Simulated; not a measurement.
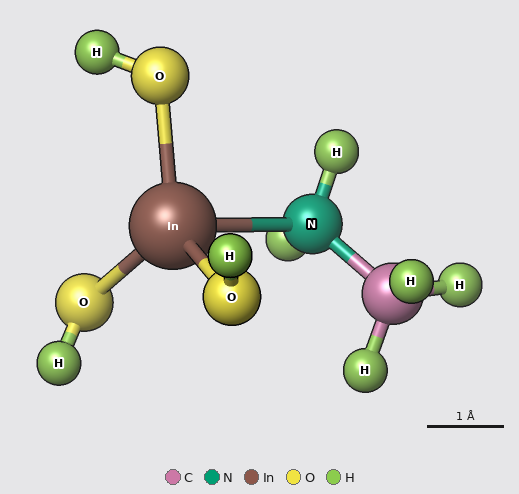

Fig. 1: The structure (ball-and-stick view, seen at a tilt). Sticks mark near contacts.

## Single-point calculation, with input and output: CH$_{8}$InNO$_{3}$

The run: single-point calculation of CH$_{8}$InNO$_{3}$, multiplicity 5, SMILES C[NH2+][In-]([OH])([OH])[OH]. Method and program: UKS PBE-d4/def2-mTZVP.

Some settings of this run were made unusual or wrong on purpose. The geometry comes from this level: PBE0-D4/def2-TZVP.

**Input file**
```yaml
crystal:
  periodic: [false, false, false]
  atoms:
    - {symbol: C, position_ang: [0.267083, -1.512934, 1.249401]}
    - {symbol: N, position_ang: [0.920237, -0.668901, 0.240454]}
    - {symbol: In, position_ang: [-0.412150, 0.945499, -0.698622]}
    - {symbol: O, position_ang: [-1.891768, 0.940623, 0.651467]}
    - {symbol: O, position_ang: [0.968553, 2.393510, -0.573961]}
    - {symbol: O, position_ang: [-0.689658, 0.018324, -2.451486]}
    - {symbol: H, position_ang: [0.966370, -2.201490, 1.729790]}
    - {symbol: H, position_ang: [-0.525271, -2.087297, 0.770400]}
    - {symbol: H, position_ang: [-0.200047, -0.875506, 1.998552]}
    - {symbol: H, position_ang: [1.273276, -1.230627, -0.527514]}
    - {symbol: H, position_ang: [1.711583, -0.167900, 0.632133]}
    - {symbol: H, position_ang: [-1.984095, 1.792704, 1.082670]}
    - {symbol: H, position_ang: [1.200131, 2.757241, -1.430832]}
    - {symbol: H, position_ang: [-1.617343, -0.132445, -2.643554]}
basis:
  gaussian: {orbitals: def2-mTZVP, fitting: {mean_field: def2-universal-jkfit}}
magnetization: {spin_polarized: true, initial_magnetization: 4}
hamiltonian: {xc: {name: PBE}, dispersion: d4}
scf: {lower_state_search: full}
output: {forces: true}
```

Hardware: 4 threads of Arm Neoverse V1, 23 GiB of memory available, shared host.

Launched with:
```bash
dft run in.yaml --threads 4 --pin off --events-out ev --progress --plain --max-ram 11315MiB
```

**The program's output**
```
Functional definition: PBE
  name "PBE"
  cite "Perdew, Burke & Ernzerhof, Phys. Rev. Lett. 77, 3865 (1996) doi:10.1103/PhysRevLett.77.3865"
  parent pbe
  parameter kappa = 0.804
  parameter beta = 0.06672455060314922
  exchange = pbe_x(kappa = kappa, mu = beta*pi^2/3)
  correlation = pbe_c(beta = beta)
745 factors; integrals over basis functions are off by at most 8.8e-1 eV
mean field evaluation 1: about -13928.7950 eV, gradient 8.2e1 eV
mean field evaluation 2: about -13928.7998 eV, gradient 8.2e1 eV
mean field evaluation 4: about -13935.4925 eV, gradient 6.2e1 eV
mean field evaluation 8: about -13942.6086 eV, gradient 4.8e1 eV
mean field evaluation 16: about -13957.0527 eV, gradient 2.6e-1 eV
mean field evaluation 32: about -13956.5578 eV, gradient 5.1e0 eV
mean field evaluation 64: about -13956.9906 eV, gradient 5.0e-1 eV
mean field evaluation 96: about -13955.6834 eV, gradient 3.8e0 eV
mean field evaluation 128: about -13956.9768 eV, gradient 9.7e-1 eV
mean field evaluation 160: about -13931.7114 eV, gradient 7.7e1 eV
mean field evaluation 192: about -13809.6710 eV, gradient 1.6e2 eV
mean field evaluation 224: about -13956.9109 eV, gradient 4.8e0 eV
mean field evaluation 256: about -13954.6951 eV, gradient 1.9e1 eV
mean field -13957.05491176 eV, -512.9123075757 hartree, gradient 2.3e-6 eV, S^2 6.005827; 14 other end points of the search recorded, 0 dependent functions left out
the calculation of the forces begins
reference -13957.05499152 eV, -512.9123105065 hartree; 35, 31 occupied and 135, 139 virtual orbitals, 745 factors
Total energy: -13957.32898252 eV, -512.9223794904 hartree
Atom 0 at     0.267083    -1.512934     1.249401 Å, force    -0.797357     0.165990     0.031529 eV/Å
Atom 1 at     0.920237    -0.668901     0.240454 Å, force    -0.537563    -1.062232     1.065364 eV/Å
Atom 2 at    -0.412150     0.945499    -0.698622 Å, force    -0.069976     0.498788    -0.351050 eV/Å
Atom 3 at    -1.891768     0.940623     0.651467 Å, force    -1.942446    -1.655869     1.657026 eV/Å
Atom 4 at     0.968553     2.393510    -0.573961 Å, force     1.765215     1.535114     1.654624 eV/Å
Atom 5 at    -0.689658     0.018324    -2.451486 Å, force     0.996696    -1.377677    -2.267067 eV/Å
Atom 6 at     0.966370    -2.201490     1.729790 Å, force     0.368250    -0.103656     0.065526 eV/Å
Atom 7 at    -0.525271    -2.087297     0.770400 Å, force    -0.127999    -0.249117    -0.174954 eV/Å
Atom 8 at    -0.200047    -0.875506     1.998552 Å, force     0.022670     0.141697     0.356666 eV/Å
Atom 9 at     1.273276    -1.230627    -0.527514 Å, force     0.534444    -0.722804    -1.348795 eV/Å
Atom 10 at     1.711583    -0.167900     0.632133 Å, force     1.104135     0.935398     0.511550 eV/Å
Atom 11 at    -1.984095     1.792704     1.082670 Å, force    -0.301414     1.434176     0.599018 eV/Å
Atom 12 at     1.200131     2.757241    -1.430832 Å, force     0.436794     0.653714    -1.434582 eV/Å
Atom 13 at    -1.617343    -0.132445    -2.643554 Å, force    -1.451450    -0.193523    -0.364853 eV/Å
Dipole moment:    -0.023848    -0.336664     0.354573 e Å
```

**Outcome**

- outcome: converged
- total energy: −13957.3290 eV
- mean-field energy: −13957.0550 eV
- dispersion energy: −0.2740 eV
- ⟨S²⟩: 6.006
- SCF solution under orbital rotations: stable
- largest force (length of the vector): 3.043 eV/Å
- dipole moment: 2.35 D
- wall time: 52 s (CPU time 3.3 min)
- peak memory: 0.7 GiB

**Diagnosis**

This input holds a deliberate fault: spin. The program still converged, but the numbers can't be taken as results for the intended system.
